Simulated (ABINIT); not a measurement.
# K2Se: electron–phonon self-energy of the band edges in ABINIT, part 2 of 3

Wanted: Fan–Migdal and Debye–Waller terms at the band edges of K2Se, and their convergence with the wavevector mesh.

ABINIT 10.8.3; DFT LDA, scalar-relativistic, plane waves, PseudoDojo norm-conserving pseudopotentials.

So far. Step 3 (Ground state): The run ends at a pressure of 0.00 GPa. Step 4 (Phonons and first-order potentials): The ε∞ is isotropic, 3.51. The relaxed cell has a = 7.453 Å (conventional setting).

## 7. The electron–phonon self-energy, k-mesh 8×8×8, fine mesh 8×8×8

A denser mesh for the sum, with the potentials interpolated from the coarse one.

File eph_q8.abi:

```
# electron-phonon self-energy
optdriver 7
eph_task 4
getddb_filepath "merged_DDB"
getdvdb_filepath "merged_DVDB"
getwfk_filepath "nscf8_27o_WFK"
getpot_filepath "gso_POT"
ddb_ngqpt 4 4 4
eph_ngqpt_fine 8 8 8
eph_stern 1
eph_intmeth 1
zcut 0.01 eV
tmesh 0.0 100.0 9
gw_qprange 0
symsigma 1
eph_frohl_ntheta 12
nfreqsp 241
freqspmax 2.4 eV
prtphdos 0
mixprec 1
boxcutmin 1.1
tolwfr 1.0d-14

# basis, mesh and filling
ecut 43.0
ngkpt 8 8 8
nshiftk 1
shiftk 0.0 0.0 0.0
istwfk *1
occopt 1
nband 27
nstep 100
diemac 9.0
prtebands 0
prtgsr 0

# cell and atoms
acell 9.958648083 9.958648083 9.958648083
rprim 
    -0.7071067812 0.0 0.7071067812
    0.0 0.7071067812 0.7071067812
    -0.7071067812 0.7071067812 0.0
ntypat 2
znucl 19 34
natom 3
typat 1 1 2
xred 
    0.75 0.75 0.75
    0.25 0.25 0.25
    0.0 0.0 0.0
pp_dirpath "./pseudo"
pseudos "K.upf, Se.upf"
```

Launch:

```console
$ OMP_NUM_THREADS=1 mpirun -n 8 abinit eph_q8.abi > eph_q8.log
```

What it wrote:

```text
[banners, grids, parts of the stress and lines that vanish by symmetry left out]
- input  file    -> eph_q8.abi
- output file    -> eph_q8.abo
- root for input  files -> eph_q8i
[...]
Symmetries : space group Fm -3 m (#225); Bravais cF (face-center cubic)
[...]
mpw =        9429          nfft =       46656          nkpt =          29
[...]
== DATASET  1 ==================================================================
[...]
cutoff_energies: {ecut:  43.0, pawecutdg:  -1.0, }
[...]
Dielectric Tensor and Effective Charges
[...]
Effective charge tensors after
[...]
Integrating Frohlich model in small sphere around Gamma to accelerate qpt convergence
[...]
Phonon-resolved contributions to Sigma^{FM}(w=e_KS):
[...]
Final results in eV.
[...]
Phonon-resolved contributions to Sigma^{FM}(w=e_KS):
[...]
fcart      0.0000000000E+00  0.0000000000E+00  0.0000000000E+00
           strten      0.0000000000E+00  0.0000000000E+00  0.0000000000E+00
================================================================================
```

Elapsed: 62 s, on 8 MPI ranks of Intel Xeon 6975P-C (Granite Rapids), shared host; peak memory 0.34 GiB; 8.3 min of CPU time.

Bands 1 to 17 are filled; E_QP and Z are left blank where the level sits near a pole and the linearised equation fails. Self energy, by row:

```
T (K)   k1   k2  k3  band  E_KS (eV)  E_QP (eV)  E_QP - E_KS (eV)  Re Sigma(E_KS) (eV)  Im Sigma(E_KS) (eV)      Z  Fan-Migdal (eV)  Debye-Waller (eV)
    0  0.5  0.5   0    16      1.571          -                 -                0.128               -0.014      -           -0.154              0.282
    0  0.5  0.5   0    17      1.571          -                 -                0.128               -0.014      -           -0.154              0.282
    0  0.5  0.5   0    18      4.751      4.684            -0.067               -0.089               -0.004  0.745           -0.464              0.375
  300  0.5  0.5   0    16      1.571          -                 -                0.257               -0.113      -           -1.433              1.691
  300  0.5  0.5   0    17      1.571          -                 -                0.257               -0.113      -           -1.433              1.691
  300  0.5  0.5   0    18      4.751          -                 -               -0.167               -0.038      -           -2.268              2.101
  600  0.5  0.5   0    16      1.571          -                 -                0.438               -0.257      -           -2.913              3.351
  600  0.5  0.5   0    17      1.571          -                 -                0.438               -0.257      -           -2.913              3.351
  600  0.5  0.5   0    18      4.751          -                 -               -0.277               -0.085      -           -4.437              4.159
    0    0    0   0    15      1.344          -                 -               -0.013               -0.108      -           -0.219              0.206
    0    0    0   0    16      1.344          -                 -               -0.013               -0.108      -           -0.219              0.206
    0    0    0   0    17      1.344          -                 -               -0.013               -0.108      -           -0.219              0.206
    0    0    0   0    18      3.645      3.576            -0.068               -0.069                    0  0.983            -0.31               0.24
  300    0    0   0    15      1.344          -                 -               -0.125               -0.226      -           -1.407              1.282
  300    0    0   0    16      1.344          -                 -               -0.125               -0.226      -           -1.407              1.282
  300    0    0   0    17      1.344          -                 -               -0.125               -0.226      -           -1.407              1.282
  300    0    0   0    18      3.645      3.544            -0.101               -0.108               -0.001  0.938           -1.469              1.361
  600    0    0   0    15      1.344          -                 -               -0.288               -0.396      -            -2.83              2.542
  600    0    0   0    16      1.344          -                 -               -0.288               -0.396      -            -2.83              2.542
  600    0    0   0    17      1.344          -                 -               -0.288               -0.396      -            -2.83              2.542
  600    0    0   0    18      3.645      3.504             -0.14               -0.158               -0.001  0.885           -2.854              2.695
```

Non-adiabatic Allen-Heine-Cardona theory, fixed cell. Shift of the fundamental gap, on the mass shell against temperature:

```
temperature (K)  shift of the fundamental gap, on the mass shell (meV)
              0                                                   -197
            100                                                   -224
            200                                                   -290
            300                                                   -365
            400                                                   -441
            500                                                   -518
            600                                                   -596
            700                                                   -674
            800                                                   -753
```

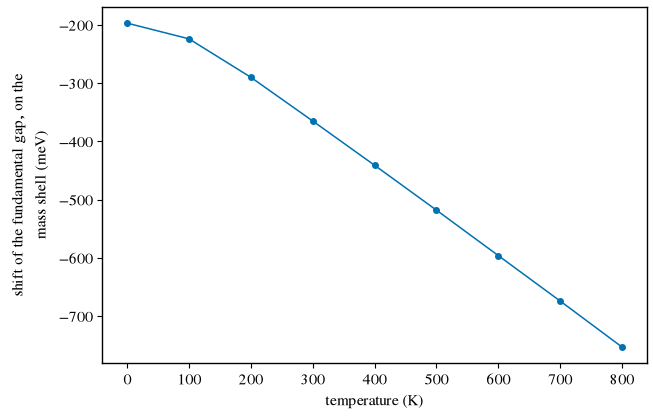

Shift of the fundamental gap, on the mass shell, plotted against temperature.

On the mass shell the zero-point shift moves by +81 meV from the mesh before.

## 8. The electron–phonon self-energy, k-mesh 12×12×12, fine mesh 12×12×12

A denser mesh for the sum, with the potentials interpolated from the coarse one.

eph_q12.abi, as its differences from eph_q8.abi of step 7:

```diff
@@ -5,6 +5,6 @@
 getdvdb_filepath "merged_DVDB"
-getwfk_filepath "nscf8_27o_WFK"
+getwfk_filepath "nscf12_27o_WFK"
 getpot_filepath "gso_POT"
 ddb_ngqpt 4 4 4
-eph_ngqpt_fine 8 8 8
+eph_ngqpt_fine 12 12 12
 eph_stern 1
@@ -25,3 +25,3 @@
 ecut 43.0
-ngkpt 8 8 8
+ngkpt 12 12 12
 nshiftk 1
```

Launch:

```console
$ OMP_NUM_THREADS=1 mpirun -n 8 abinit eph_q12.abi > eph_q12.log
```

What it wrote:

```text
[banners, grids, parts of the stress and lines that vanish by symmetry left out]
- input  file    -> eph_q12.abi
- output file    -> eph_q12.abo
- root for input  files -> eph_q12i
[...]
Symmetries : space group Fm -3 m (#225); Bravais cF (face-center cubic)
[...]
mpw =        9447          nfft =       46656          nkpt =          72
[...]
== DATASET  1 ==================================================================
[...]
cutoff_energies: {ecut:  43.0, pawecutdg:  -1.0, }
[...]
Dielectric Tensor and Effective Charges
[...]
Effective charge tensors after
[...]
Integrating Frohlich model in small sphere around Gamma to accelerate qpt convergence
[...]
Phonon-resolved contributions to Sigma^{FM}(w=e_KS):
[...]
Final results in eV.
[...]
Phonon-resolved contributions to Sigma^{FM}(w=e_KS):
[...]
fcart      0.0000000000E+00  0.0000000000E+00  0.0000000000E+00
           strten      0.0000000000E+00  0.0000000000E+00  0.0000000000E+00
================================================================================
```

Run time: 2.2 min. Hardware: 8 MPI ranks; peak memory 0.51 GiB; 17 min of CPU time.

Bands 1 to 17 are filled; E_QP and Z are left blank where the level sits near a pole and the linearised equation fails. Self energy, by row:

```
T (K)   k1   k2  k3  band  E_KS (eV)  E_QP (eV)  E_QP - E_KS (eV)  Re Sigma(E_KS) (eV)  Im Sigma(E_KS) (eV)      Z  Fan-Migdal (eV)  Debye-Waller (eV)
    0  0.5  0.5   0    16      1.571          -                 -                0.122               -0.018      -           -0.161              0.283
    0  0.5  0.5   0    17      1.571          -                 -                0.122               -0.018      -           -0.161              0.283
    0  0.5  0.5   0    18      4.751          -                 -               -0.073                -0.01      -            -0.45              0.377
  300  0.5  0.5   0    16      1.571          -                 -                0.261               -0.138      -            -1.49              1.751
  300  0.5  0.5   0    17      1.571          -                 -                0.261               -0.138      -            -1.49              1.751
  300  0.5  0.5   0    18      4.751      4.624            -0.127               -0.143               -0.032  0.887           -2.314              2.171
  600  0.5  0.5   0    16      1.571      1.856             0.285                0.457               -0.313  0.624           -3.016              3.472
  600  0.5  0.5   0    17      1.571      1.856             0.285                0.457               -0.313  0.624           -3.016              3.472
  600  0.5  0.5   0    18      4.751      4.607            -0.143               -0.248               -0.062  0.578           -4.548              4.299
    0    0    0   0    15      1.344          -                 -               -0.005               -0.107      -           -0.213              0.207
    0    0    0   0    16      1.344          -                 -               -0.005               -0.107      -           -0.213              0.207
    0    0    0   0    17      1.344          -                 -               -0.005               -0.107      -           -0.213              0.207
    0    0    0   0    18      3.645      3.592            -0.052               -0.054                    0  0.967           -0.296              0.241
  300    0    0   0    15      1.344          -                 -               -0.097               -0.231      -           -1.427              1.329
  300    0    0   0    16      1.344          -                 -               -0.097               -0.231      -           -1.427              1.329
  300    0    0   0    17      1.344          -                 -               -0.097               -0.231      -           -1.427              1.329
  300    0    0   0    18      3.645      3.557            -0.087               -0.098               -0.001  0.892           -1.505              1.407
  600    0    0   0    15      1.344          -                 -               -0.229                -0.41      -           -2.867              2.637
  600    0    0   0    16      1.344          -                 -               -0.229                -0.41      -           -2.867              2.637
  600    0    0   0    17      1.344          -                 -               -0.229                -0.41      -           -2.867              2.637
  600    0    0   0    18      3.645      3.518            -0.127               -0.157               -0.002  0.806           -2.944              2.787
```

Non-adiabatic Allen-Heine-Cardona theory, fixed cell. Table of shift of the fundamental gap, on the mass shell by temperature:

```
temperature (K)  shift of the fundamental gap, on the mass shell (meV)
              0                                                   -176
            100                                                   -205
            200                                                   -278
            300                                                   -359
            400                                                   -443
            500                                                   -528
            600                                                   -614
            700                                                   -699
            800                                                   -785
```

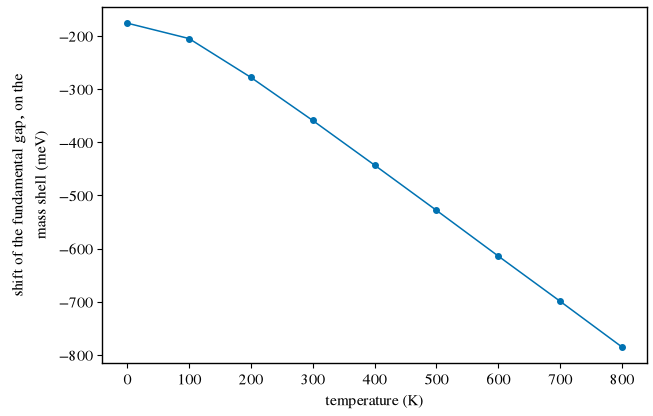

Shift of the fundamental gap, on the mass shell against temperature.

On the mass shell the zero-point shift moves by +21 meV from the mesh before.

## 9. The electron–phonon self-energy, k-mesh 16×16×16, fine mesh 16×16×16

A denser mesh for the sum, with the potentials interpolated from the coarse one.

eph_q16.abi, as its differences from eph_q12.abi of step 8:

```diff
@@ -5,6 +5,6 @@
 getdvdb_filepath "merged_DVDB"
-getwfk_filepath "nscf12_27o_WFK"
+getwfk_filepath "nscf16_27o_WFK"
 getpot_filepath "gso_POT"
 ddb_ngqpt 4 4 4
-eph_ngqpt_fine 12 12 12
+eph_ngqpt_fine 16 16 16
 eph_stern 1
@@ -25,3 +25,3 @@
 ecut 43.0
-ngkpt 12 12 12
+ngkpt 16 16 16
 nshiftk 1
```

Launch:

```console
$ OMP_NUM_THREADS=1 mpirun -n 8 abinit eph_q16.abi > eph_q16.log
```

What it wrote:

```text
[banners, grids, parts of the stress and lines that vanish by symmetry left out]
- input  file    -> eph_q16.abi
- output file    -> eph_q16.abo
- root for input  files -> eph_q16i
[...]
Symmetries : space group Fm -3 m (#225); Bravais cF (face-center cubic)
[...]
mpw =        9438          nfft =       46656          nkpt =         145
[...]
== DATASET  1 ==================================================================
[...]
cutoff_energies: {ecut:  43.0, pawecutdg:  -1.0, }
[...]
Dielectric Tensor and Effective Charges
[...]
Effective charge tensors after
[...]
Integrating Frohlich model in small sphere around Gamma to accelerate qpt convergence
[...]
Phonon-resolved contributions to Sigma^{FM}(w=e_KS):
[...]
Final results in eV.
[...]
Phonon-resolved contributions to Sigma^{FM}(w=e_KS):
[...]
fcart      0.0000000000E+00  0.0000000000E+00  0.0000000000E+00
           strten      0.0000000000E+00  0.0000000000E+00  0.0000000000E+00
================================================================================
```

Wall time 3.8 min (8 MPI ranks); peak memory 0.8 GiB; 30 min of CPU time.

Bands 1 to 17 are filled; E_QP and Z are left blank where the level sits near a pole and the linearised equation fails. Self energy, by row:

```
T (K)   k1   k2  k3  band  E_KS (eV)  E_QP (eV)  E_QP - E_KS (eV)  Re Sigma(E_KS) (eV)  Im Sigma(E_KS) (eV)      Z  Fan-Migdal (eV)  Debye-Waller (eV)
    0  0.5  0.5   0    16      1.571          -                 -                 0.12               -0.021      -           -0.164              0.284
    0  0.5  0.5   0    17      1.571          -                 -                 0.12               -0.021      -           -0.164              0.284
    0  0.5  0.5   0    18      4.751      4.697            -0.054               -0.068               -0.008  0.789           -0.445              0.377
  300  0.5  0.5   0    16      1.571          -                 -                 0.26                -0.16      -           -1.522              1.782
  300  0.5  0.5   0    17      1.571          -                 -                 0.26                -0.16      -           -1.522              1.782
  300  0.5  0.5   0    18      4.751       4.66            -0.091                -0.16                -0.05  0.565           -2.367              2.207
  600  0.5  0.5   0    16      1.571          -                 -                0.455               -0.364      -           -3.078              3.534
  600  0.5  0.5   0    17      1.571          -                 -                0.455               -0.364      -           -3.078              3.534
  600  0.5  0.5   0    18      4.751          -                 -               -0.297               -0.112      -           -4.667               4.37
    0    0    0   0    15      1.344          -                 -               -0.009               -0.118      -           -0.217              0.208
    0    0    0   0    16      1.344          -                 -               -0.009               -0.118      -           -0.217              0.208
    0    0    0   0    17      1.344          -                 -               -0.009               -0.118      -           -0.217              0.208
    0    0    0   0    18      3.645        3.6            -0.045               -0.048               -0.001  0.943            -0.29              0.242
  300    0    0   0    15      1.344          -                 -               -0.099               -0.255      -           -1.453              1.353
  300    0    0   0    16      1.344          -                 -               -0.099               -0.255      -           -1.453              1.353
  300    0    0   0    17      1.344          -                 -               -0.099               -0.255      -           -1.453              1.353
  300    0    0   0    18      3.645      3.565            -0.079               -0.097               -0.002  0.819           -1.528              1.431
  600    0    0   0    15      1.344          -                 -               -0.229               -0.454      -           -2.914              2.686
  600    0    0   0    16      1.344          -                 -               -0.229               -0.454      -           -2.914              2.686
  600    0    0   0    17      1.344          -                 -               -0.229               -0.454      -           -2.914              2.686
  600    0    0   0    18      3.645      3.531            -0.113               -0.164               -0.005  0.689           -2.998              2.834
```

Non-adiabatic Allen-Heine-Cardona theory, fixed cell. Shift of the fundamental gap, on the mass shell against temperature:

```
temperature (K)  shift of the fundamental gap, on the mass shell (meV)
              0                                                   -168
            100                                                   -198
            200                                                   -272
            300                                                   -357
            400                                                   -443
            500                                                   -532
            600                                                   -619
            700                                                   -708
            800                                                   -797
```

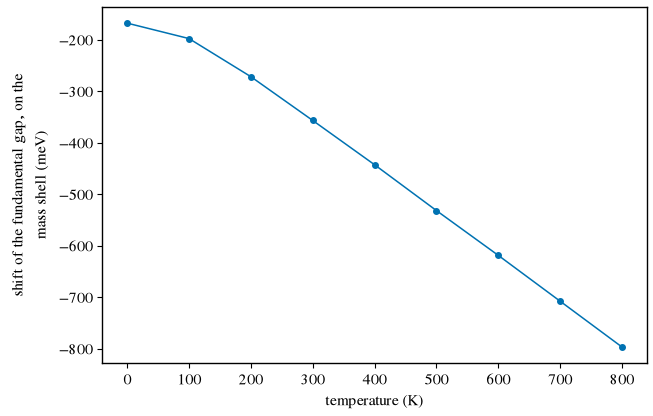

Shift of the fundamental gap, on the mass shell against temperature.

On the mass shell the zero-point shift moves by +8 meV from the mesh before.

[end of part 2 of 3]

[Launcher and loader lines and one remark on files are left out of these logs.]

[Logs are printed without paths, hosts, clocks, repeated set-up lines and the standing remarks that a program may print on its own settings, such as how far it seeks lower states.]

[Hosts, paths, dates, database ids (printed as entryN), source tags and the programs' standing remarks are cut or masked in the printed files.]
